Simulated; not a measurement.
## 7Li NMR of paramagnetic Li2CoPO4F

Wanted: contact shifts and dipolar anisotropies of 7Li, 31P and 19F in paramagnetic Li2CoPO4F at 330 K.

Program: an electronic-structure code. Level of theory: DFT, PBEsol+U, plane-wave PAW, default files (PAW set soft_2), collinear spin, scalar-relativistic. Results are calculated unless marked as measured.

### 1. Starting point

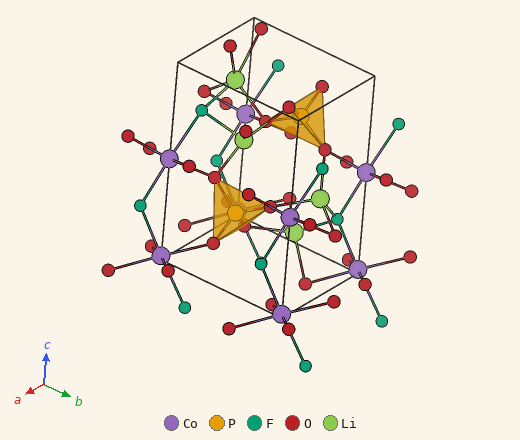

The starting structure, seen slightly off an axis (cobalt purple, phosphorus orange, fluorine teal, oxygen red, lithium green). Some periodic images of atoms are drawn too.

The cell is a computed entry of the Materials Project; it need not be the form that is stable at ambient conditions. The atoms were relaxed beforehand at this level of theory at fixed cell, with all moments parallel.

### 2. All moments parallel

The hyperfine field is read from the state with all Co moments parallel, which stands for the saturated paramagnet. A Hubbard U holds the open shell closer to the ion than the plain functional does, which changes how much spin reaches the ligands.

input.yaml

```yaml
crystal:
  lattice:
    - [5.338332, 0.0, 0.0]
    - [-0.38362, 5.343849, 0.0]
    - [-2.354543, -2.553045, 6.633727]
  atoms:
    - { symbol: Co, position: [0.9971011565, 0.9964136191, 0.5091108845], spin: 3.0 }
    - { symbol: Co, position: [0.006261548, 0.0005174235, 0.0211919949], spin: 3.0 }
    - { symbol: P, position: [0.3508069418, 0.6419576218, 0.7688384705] }
    - { symbol: P, position: [0.6550127673, 0.3621926812, 0.2653302326] }
    - { symbol: F, position: [0.140148709, 0.8800191225, 0.2703645323] }
    - { symbol: F, position: [0.8423486179, 0.131943003, 0.7601427822] }
    - { symbol: O, position: [0.6516975458, 0.7140901817, 0.9050037694] }
    - { symbol: O, position: [0.7012714944, 0.6621306079, 0.396560085] }
    - { symbol: O, position: [0.363020624, 0.2736702909, 0.1069388197] }
    - { symbol: O, position: [0.8425377418, 0.3142361476, 0.1402414087] }
    - { symbol: O, position: [0.1508406334, 0.6750690756, 0.8842694557] }
    - { symbol: O, position: [0.3067366442, 0.3383502813, 0.6429425719] }
    - { symbol: O, position: [0.7054353945, 0.2015843509, 0.4090958535] }
    - { symbol: O, position: [0.3046709945, 0.8293734396, 0.6447342849] }
    - { symbol: Li, position: [0.7864410962, 0.4549061988, 0.6935664741] }
    - { symbol: Li, position: [0.4840761356, 0.929116793, 0.4666125771] }
    - { symbol: Li, position: [0.5235905589, 0.1944807549, 0.8613185396] }
    - { symbol: Li, position: [0.1158833962, 0.5315814067, 0.0951462634] }
magnetization:
  spin_polarized: true
kpoints:
  mp_grid: { grid: [5, 5, 4] }
scf:
  lower_state_search: "off"
  occupations: { method: fermi_dirac, width: 0.02 }
hamiltonian:
  xc: pbesol
  hubbard: [{ species: Co, l: d, u_eff: 3.3 }]
output:
  efg:
    contact_densities: true
    quadrupole_moments_barn: { Co: 0.42, O: -0.02558, Li: -0.0401 }
  forces: false
  write_density: true
  write_potential: true
  elf: true
  volumetric_format: npy
```

Run with:

```console
$ dft run input.yaml --threads 4 --pin off --max-ram 16384MiB --backend cpu --events-out ev --progress --plain --runs-dir out
```

Numbers of over 12 decimals in the logs are rounded to 6 here.

Output:

```text
[a pick of lines, long numbers rounded; other set-up, energy and force rows are left out]
Functional definition: PBEsol
Crystal: 18 atoms, lattice volume = 189.242 Å³
Basis set: ecut = 420 eV, 3687 PW (Γ)
Symmetry: 1 space group operations
Magnetic group: BNS 1.1 (UNI 1), of the structure as read, at distance tolerance 5.7e-5 Å
k-points: 51 of 100 (time reversal used)
Functional: x = pbesol(κ = 0.804, μ = 0.123457), c = pbesol(β = 0.046)
SCF iter   1: F=—  HF=-18623.714879 eV  |F-HF|=—  |Δ(HF+E_count)|=         —  Δρ=3.82e-1 (↑1.53e-1 ↓3.82e-1)  dr2=4.46e2  dr2_m=3.23e1  M=1.192 μB ∫|m|=1.199 μB  β_m=0.30  ethr=3.10e-3  ⟨swp⟩=6.8  Hψ=36104  notcnv=0  defer=264
preconditioner: auto → Kerker (q_TF=auto, 2.522 Å⁻¹)  [metal: Δε(μ)=0.001 eV  Ē_g=16.252 eV  σ=0.020 eV  W_gap=0.01  n_scr=42 (ndim 8)  ℏωp=26.2 eV  f_vac=0.011  D(μ)=15.60/eV (n_scr^D=192)]
SCF iter   2: F=—  HF=-18577.554599 eV  |F-HF|=—  |Δ(HF+E_count)|=    4.62e1  Δρ=7.44e-2 (↑6.97e-2 ↓7.44e-2)  dr2=1.78e1  dr2_m=5.66e-1  M=6.000 μB ∫|m|=6.026 μB  β_m=0.30  ethr=3.10e-3  ⟨swp⟩=4.0  Hψ=21477  notcnv=0  defer=1276
SCF iter   3: F=—  HF=-18574.515163 eV  |F-HF|=—  |Δ(HF+E_count)|=    3.04e0  Δρ=4.96e-2 (↑3.62e-2 ↓4.96e-2)  dr2=7.00e0  dr2_m=6.17e-1  M=6.000 μB ∫|m|=6.029 μB  β_m=0.30  ethr=3.10e-3  ⟨swp⟩=2.5  Hψ=16160  notcnv=0  defer=1513
SCF iter   4: F=—  HF=-18574.641745 eV  |F-HF|=—  |Δ(HF+E_count)|=   1.27e-1  Δρ=3.35e-2 (↑2.17e-2 ↓3.35e-2)  dr2=3.43e0  dr2_m=2.91e-1  M=6.000 μB ∫|m|=6.035 μB  β_m=0.57  ethr=3.10e-3  ⟨swp⟩=2.0  Hψ=12983  notcnv=0  defer=1553
SCF iter   5: F=—  HF=-18575.865792 eV  |F-HF|=—  |Δ(HF+E_count)|=    1.22e0  Δρ=1.69e-2 (↑8.54e-3 ↓1.69e-2)  dr2=8.22e-1  dr2_m=5.02e-2  M=6.000 μB ∫|m|=6.063 μB  β_m=0.68  ethr=2.91e-3  ⟨swp⟩=3.4  Hψ=14476  notcnv=0  defer=1547
SCF iter   6: F=—  HF=-18575.962038 eV  |F-HF|=—  |Δ(HF+E_count)|=   9.62e-2  Δρ=4.65e-3 (↑4.10e-3 ↓4.65e-3)  dr2=1.49e-1  dr2_m=1.11e-2  M=6.000 μB ∫|m|=6.058 μB  β_m=0.78  ethr=6.96e-4  ⟨swp⟩=3.0  Hψ=15355  notcnv=0  defer=1551
SCF iter   7: F=—  HF=-18575.953567 eV  |F-HF|=—  |Δ(HF+E_count)|=   8.47e-3  Δρ=3.28e-3 (↑2.72e-3 ↓3.28e-3)  dr2=7.74e-2  dr2_m=1.49e-3  M=6.000 μB ∫|m|=6.055 μB  β_m=0.79  ethr=1.26e-4  ⟨swp⟩=3.0  Hψ=14319  notcnv=0  defer=1551
SCF iter   8: F=—  HF=-18575.955086 eV  |F-HF|=—  |Δ(HF+E_count)|=   1.52e-3  Δρ=2.12e-3 (↑1.45e-3 ↓2.12e-3)  dr2=3.70e-2  dr2_m=7.82e-4  M=6.000 μB ∫|m|=6.052 μB  β_m=0.89  ethr=6.56e-5  ⟨swp⟩=2.8  Hψ=13173  notcnv=0  defer=1551
SCF iter   9: F=—  HF=-18575.962755 eV  |F-HF|=—  |Δ(HF+E_count)|=   7.67e-3  Δρ=1.17e-3 (↑5.09e-4 ↓1.17e-3)  dr2=6.15e-3  dr2_m=4.28e-4  M=6.000 μB ∫|m|=6.053 μB  β_m=0.95  ethr=3.13e-5  ⟨swp⟩=3.0  Hψ=11322  notcnv=0  defer=1551
SCF iter  10: F=—  HF=-18575.966740 eV  |F-HF|=—  |Δ(HF+E_count)|=   3.98e-3  Δρ=1.08e-3 (↑7.07e-4 ↓1.08e-3)  dr2=3.26e-3  dr2_m=3.03e-4  M=6.000 μB ∫|m|=6.054 μB  β_m=0.97  ethr=5.21e-6  ⟨swp⟩=2.3  Hψ=14474  notcnv=0  defer=1549
[...]
SCF iter  27: F=—  HF=-18575.977122 eV  |F-HF|=—  |Δ(HF+E_count)|=   4.29e-5  Δρ=3.68e-5 (↑7.34e-6 ↓3.68e-5)  dr2=8.73e-7  dr2_m=5.40e-7  M=6.000 μB ∫|m|=6.057 μB  β_m=0.69  ethr=9.73e-10  ⟨swp⟩=3.0  Hψ=15637  notcnv=0  defer=1544
SCF iter  28: F=—  HF=-18575.977197 eV  |F-HF|=—  |Δ(HF+E_count)|=   7.48e-5  Δρ=2.50e-5 (↑4.96e-6 ↓2.50e-5)  dr2=5.95e-7  dr2_m=2.47e-7  M=6.000 μB ∫|m|=6.057 μB  β_m=1.00  ethr=7.40e-10  ⟨swp⟩=3.4  Hψ=18752  notcnv=0  defer=1544
SCF iter  29: F=—  HF=-18575.977209 eV  |F-HF|=—  |Δ(HF+E_count)|=   1.21e-5  Δρ=2.31e-5 (↑6.10e-6 ↓2.31e-5)  dr2=5.12e-7  dr2_m=1.98e-7  M=6.000 μB ∫|m|=6.057 μB  β_m=1.00  ethr=5.04e-10  ⟨swp⟩=3.0  Hψ=14829  notcnv=0  defer=1544
SCF iter  30: F=—  HF=-18575.977221 eV  |F-HF|=—  |Δ(HF+E_count)|=   1.18e-5  Δρ=1.83e-5 (↑6.50e-6 ↓1.83e-5)  dr2=4.27e-7  dr2_m=1.19e-7  M=6.000 μB ∫|m|=6.057 μB  β_m=1.00  ethr=4.34e-10  ⟨swp⟩=3.1  Hψ=18050  notcnv=0  defer=1544
SCF iter  31: F=—  HF=-18575.977227 eV  |F-HF|=—  |Δ(HF+E_count)|=   6.69e-6  Δρ=1.52e-5 (↑7.39e-6 ↓1.52e-5)  dr2=3.59e-7  dr2_m=7.19e-8  M=6.000 μB ∫|m|=6.057 μB  β_m=1.00  ethr=3.62e-10  ⟨swp⟩=3.1  Hψ=16195  notcnv=0  defer=1544
SCF iter  32: F=—  HF=-18575.977229 eV  |F-HF|=—  |Δ(HF+E_count)|=   1.21e-6  Δρ=1.06e-5 (↑6.18e-6 ↓1.06e-5)  dr2=2.75e-7  dr2_m=3.09e-8  M=6.000 μB ∫|m|=6.057 μB  β_m=1.00  ethr=3.05e-10  ⟨swp⟩=2.1  Hψ=12686  notcnv=0  defer=1544
SCF iter  33: F=—  HF=-18575.977229 eV  |F-HF|=—  |Δ(HF+E_count)|=   7.20e-7  Δρ=9.64e-6 (↑7.97e-6 ↓9.64e-6)  dr2=3.00e-7  dr2_m=1.41e-8  M=6.000 μB ∫|m|=6.057 μB  β_m=0.91  ethr=2.33e-10  ⟨swp⟩=2.0  Hψ=12668  notcnv=0  defer=1544
iter 34 met the thresholds in force, and the SCF goes on: an eigenvalue changes by 0.073 meV, over its tolerance of 0.071 meV (output.eigenvalues, Limitations)
SCF iter  34: F=-18575.977230 eV  HF=-18575.977230 eV  |F-HF|=1.76e-8  |Δ(HF+E_count)|=   2.33e-7  Δρ=4.89e-6 (↑1.23e-6 ↓4.89e-6)  dr2=4.84e-8  dr2_m=9.01e-9  M=6.000 μB ∫|m|=6.057 μB  β_m=0.96  ethr=8.47e-11  ⟨swp⟩=13.1  Hψ=46284  notcnv=0
SCF iter  35: F=-18575.977230 eV  HF=-18575.977230 eV  |F-HF|=7.28e-12  |Δ(HF+E_count)|=   1.67e-7  Δρ=3.93e-6 (↑1.79e-6 ↓3.93e-6)  dr2=3.58e-8  dr2_m=5.01e-9  M=6.000 μB ∫|m|=6.057 μB  ethr=4.10e-11  ⟨swp⟩=1.1  Hψ=21453  notcnv=0
[...]
Free energy (F): -18575.977230 eV
Fermi energy:    6.488898 eV
--- PAW observables at the nuclei: V_zz in 10²¹ V/m², potentials from the cell's mean, atoms counted from 1 ---
  atom   1  Co V_zz =    -9.708827   η = 0.9408   by run symmetry: allowed   C_q = -98.5985 MHz
            electrostatic potential = -3379.630703 V   contact ρ = 114419.741351 e/Å³   contact ρ_s (e/Å³): all electrons -3.057732, valence +4.088295
  atom   2  Co V_zz =   +10.227569   η = 0.7542   by run symmetry: allowed   C_q = +103.8666 MHz
            electrostatic potential = -3379.595865 V   contact ρ = 114419.632477 e/Å³   contact ρ_s (e/Å³): all electrons -3.009733, valence +4.140703
  atom   3  P  V_zz =    +1.122273   η = 0.0928   by run symmetry: allowed
            electrostatic potential = -1489.041063 V   contact ρ = 15950.019672 e/Å³   contact ρ_s (e/Å³): all electrons +0.261126, valence +0.256399
  atom   4  P  V_zz =    +0.568641   η = 0.6177   by run symmetry: allowed
            electrostatic potential = -1488.963053 V   contact ρ = 15949.916569 e/Å³   contact ρ_s (e/Å³): all electrons +0.268325, valence +0.263704
  atom   5  F  V_zz =    +5.512099   η = 0.9038   by run symmetry: allowed
            electrostatic potential = -736.355569 V   contact ρ = 3108.700072 e/Å³   contact ρ_s (e/Å³): all electrons +0.746176, valence +0.901233
  atom   6  F  V_zz =    -4.506407   η = 0.6039   by run symmetry: allowed
            electrostatic potential = -736.441970 V   contact ρ = 3109.276164 e/Å³   contact ρ_s (e/Å³): all electrons +0.603437, valence +0.728325
  atom   7  O  V_zz =    +9.182176   η = 0.0759   by run symmetry: allowed   C_q = -5.6794 MHz
            electrostatic potential = -620.157986 V   contact ρ = 2142.603707 e/Å³   contact ρ_s (e/Å³): all electrons +0.554454, valence +0.610200
  atom   8  O  V_zz =    +9.587606   η = 0.2288   by run symmetry: allowed   C_q = -5.9301 MHz
            electrostatic potential = -620.110206 V   contact ρ = 2142.015983 e/Å³   contact ρ_s (e/Å³): all electrons +0.508805, valence +0.573227
  atom   9  O  V_zz =    +9.519189   η = 0.1354   by run symmetry: allowed   C_q = -5.8878 MHz
            electrostatic potential = -620.001973 V   contact ρ = 2142.060541 e/Å³   contact ρ_s (e/Å³): all electrons +0.516804, valence +0.569576
  atom  10  O  V_zz =    +9.472003   η = 0.1715   by run symmetry: allowed   C_q = -5.8586 MHz
            electrostatic potential = -619.991103 V   contact ρ = 2141.858477 e/Å³   contact ρ_s (e/Å³): all electrons +0.457559, valence +0.509089
  atom  11  O  V_zz =    +9.087389   η = 0.1127   by run symmetry: allowed   C_q = -5.6207 MHz
            electrostatic potential = -619.905974 V   contact ρ = 2142.001093 e/Å³   contact ρ_s (e/Å³): all electrons +0.427370, valence +0.473578
  atom  12  O  V_zz =    +9.039713   η = 0.1297   by run symmetry: allowed   C_q = -5.5913 MHz
            electrostatic potential = -620.061914 V   contact ρ = 2142.580705 e/Å³   contact ρ_s (e/Å³): all electrons +0.492515, valence +0.549214
  atom  13  O  V_zz =    +9.528126   η = 0.2134   by run symmetry: allowed   C_q = -5.8934 MHz
            electrostatic potential = -620.000738 V   contact ρ = 2141.874979 e/Å³   contact ρ_s (e/Å³): all electrons +0.479506, valence +0.525676
  atom  14  O  V_zz =    +9.370369   η = 0.0708   by run symmetry: allowed   C_q = -5.7958 MHz
            electrostatic potential = -619.971977 V   contact ρ = 2142.029768 e/Å³   contact ρ_s (e/Å³): all electrons +0.474442, valence +0.517846
  atom  15  Li V_zz =    -0.165053   η = 0.3644   by run symmetry: allowed   C_q = +0.1600 MHz
            electrostatic potential = -168.069238 V   contact ρ = 92.953500 e/Å³   contact ρ_s (e/Å³): all electrons +0.001681, valence +0.001685
  atom  16  Li V_zz =    -0.112065   η = 0.8481   by run symmetry: allowed   C_q = +0.1087 MHz
            electrostatic potential = -168.447470 V   contact ρ = 92.971653 e/Å³   contact ρ_s (e/Å³): all electrons +0.000442, valence +0.000448
  atom  17  Li V_zz =    -0.118920   η = 0.8393   by run symmetry: allowed   C_q = +0.1153 MHz
            electrostatic potential = -167.935414 V   contact ρ = 92.916723 e/Å³   contact ρ_s (e/Å³): all electrons +0.001722, valence +0.001717
  atom  18  Li V_zz =    +0.182921   η = 0.5047   by run symmetry: allowed   C_q = -0.1774 MHz
            electrostatic potential = -168.472751 V   contact ρ = 93.001337 e/Å³   contact ρ_s (e/Å³): all electrons +0.000037, valence +0.000040
--- Band table (eV; the first three rows and the last of 102) ---
  k-point 0 ↑: bands = ["-90.5045", "-90.4715", "-54.3972", "-54.3335", "-53.9329", "-53.9038", "-53.4331", "-53.3697", "-38.0377", "-37.9389", "-37.5883", "-37.5793", "-17.1555", "-16.9065", "-15.6391", "-15.4765", "-13.2929", "-13.1501", "-13.1084", "-12.9727", "-12.9005", "-12.8193", "-3.8674", "-3.3195", "-1.9575", "-1.4055", "-1.3303", "-1.1950", "-0.7345", "-0.4127", "-0.3493", "0.0966", "0.2066", "0.2688", "0. [...]
  k-point 1 ↑: bands = ["-90.5045", "-90.4715", "-54.3972", "-54.3335", "-53.9329", "-53.9038", "-53.4331", "-53.3697", "-38.0377", "-37.9389", "-37.5884", "-37.5792", "-17.1523", "-16.9081", "-15.6218", "-15.5037", "-13.2703", "-13.1525", "-13.1077", "-12.9782", "-12.8998", "-12.8244", "-3.8306", "-3.4675", "-1.7818", "-1.3468", "-1.3144", "-1.2299", "-0.7133", "-0.5534", "-0.5047", "0.1013", "0.2604", "0.3605", "0. [...]
  k-point 2 ↑: bands = ["-90.5044", "-90.4715", "-54.3972", "-54.3335", "-53.9329", "-53.9038", "-53.4331", "-53.3697", "-38.0377", "-37.9389", "-37.5885", "-37.5791", "-17.1491", "-16.9097", "-15.5883", "-15.5470", "-13.2453", "-13.1561", "-13.1067", "-12.9849", "-12.8991", "-12.8295", "-3.7216", "-3.6710", "-1.5039", "-1.4888", "-1.2579", "-1.1827", "-0.7875", "-0.7487", "-0.4126", "-0.0125", "0.2964", "0.3879", "0 [...]
  k-point 50 ↓: bands = ["-87.2560", "-87.2259", "-50.9237", "-50.8822", "-50.7089", "-50.7053", "-50.5599", "-50.5163", "-38.0373", "-37.9385", "-37.5881", "-37.5791", "-17.0112", "-16.7993", "-15.5144", "-15.4113", "-13.2217", "-13.1455", "-13.0808", "-12.9649", "-12.8578", "-12.6778", "-3.2072", "-2.9872", "-1.4235", "-1.0391", "-0.8422", "-0.7828", "-0.5292", "-0.2079", "0.4743", "0.5799", "0.7997", "0.9862", "1. [...]
Occupation matrices written to <dir>
[key lines of the parts left out:]
SCF converged after 35 iterations
Magnetization: 6.0000 μB (62.0000 up, 56.0000 down)
```

Run time: 73 s. Hardware: 4 threads of Intel Xeon Platinum 8559C (Emerald Rapids), shared host; peak memory 1.6 GiB; 4.7 min of CPU time.

The cell holds 6.00 μB on 2 Co, so S = 1.50. The contact field is B = (2μ₀/3) μB ρ_s, 7.769 T for 1 e/Å³, and A_iso = γB/(2πS) sums over all ions. The valence part leaves out the polarisation of the shells that the files keep in the core (H has none; for Li and Na most or all inner electrons count as valence):

| site | atom | atoms in cell | links to Co | field (T) | valence part (T) | A_iso (MHz) |
| --- | --- | --- | --- | --- | --- | --- |
| Li(1) | 15 | 1 | 4 Co through links of 88 to 95° (4) and 139 to 142° (2) | 0.0131 | 0.0131 | 0.144 |
| Li(2) | 16 | 1 | 4 Co through links of 72 to 80° (2), 82 to 87° (3) and 130 to 133° (2) | 0.00343 | 0.00348 | 0.0379 |
| Li(3) | 17 | 1 | 4 Co through links of 84 to 92° (3), 94° (1), 111° (1) and 150° (1) | 0.0134 | 0.0133 | 0.148 |
| Li(4) | 18 | 1 | 3 Co through links of 83 to 89° (4) and 128° (1) | 2.9e-4 | 3.1e-4 | 0.00318 |
| P(1) | 3 | 1 | 4 Co through links of 133 to 139° (3) and 144° (1) | 2.03 | 1.99 | 23.3 |
| P(2) | 4 | 1 | 4 Co through links of 135 to 140° (4) | 2.08 | 2.05 | 24.0 |
| F(1) | 5 | 1 | bonded to 2 Co at 2.09 Å | 5.80 | 7.00 | 155 |
| F(2) | 6 | 1 | bonded to 2 Co at 2.22 Å | 4.69 | 5.66 | 125 |
| O(1) | 7 | 1 | bonded to 1 Co at 2.10 Å | 4.31 | 4.74 | -16.6 |
| O(2) | 8 | 1 | bonded to 1 Co at 2.05 Å | 3.95 | 4.45 | -15.2 |
| O(3) | 9 | 1 | bonded to 1 Co at 2.10 Å | 4.02 | 4.43 | -15.5 |
| O(4) | 10 | 1 | bonded to 1 Co at 2.03 Å | 3.55 | 3.96 | -13.7 |
| O(5) | 11 | 1 | bonded to 1 Co at 2.06 Å | 3.32 | 3.68 | -12.8 |
| O(6) | 12 | 1 | bonded to 1 Co at 2.11 Å | 3.83 | 4.27 | -14.7 |
| O(7) | 13 | 1 | bonded to 1 Co at 2.06 Å | 3.73 | 4.08 | -14.3 |
| O(8) | 14 | 1 | bonded to 1 Co at 2.07 Å | 3.69 | 4.02 | -14.2 |

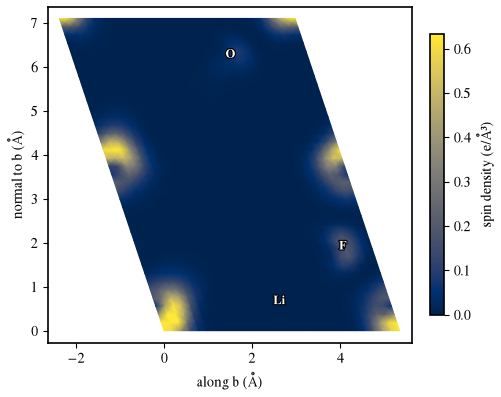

Spin density in the bc plane at fractional x = 0.116, with atoms of F and O and Li within 0.2 Å of it.

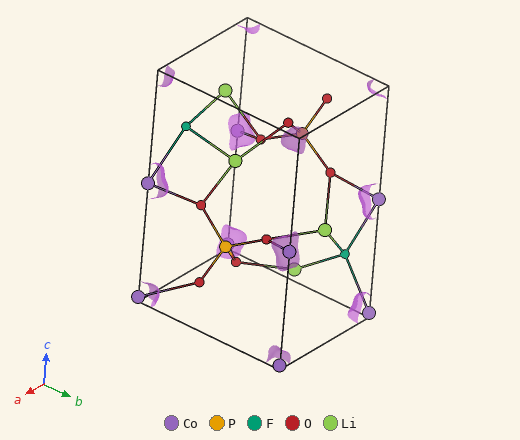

Surface of spin density = 0.54 e/Å³, which holds about 70 % of the integral of its size. Bonds to atoms that aren't drawn are left out.

(Part 1 of 2 ends here.)

[Logs are printed without paths, hosts, clocks, repeated set-up lines and the standing remarks that a program may print on its own settings, such as how far it seeks lower states.]

[Hosts, paths, dates, database ids (printed as entryN), source tags and the programs' standing remarks are cut or masked in the printed files.]
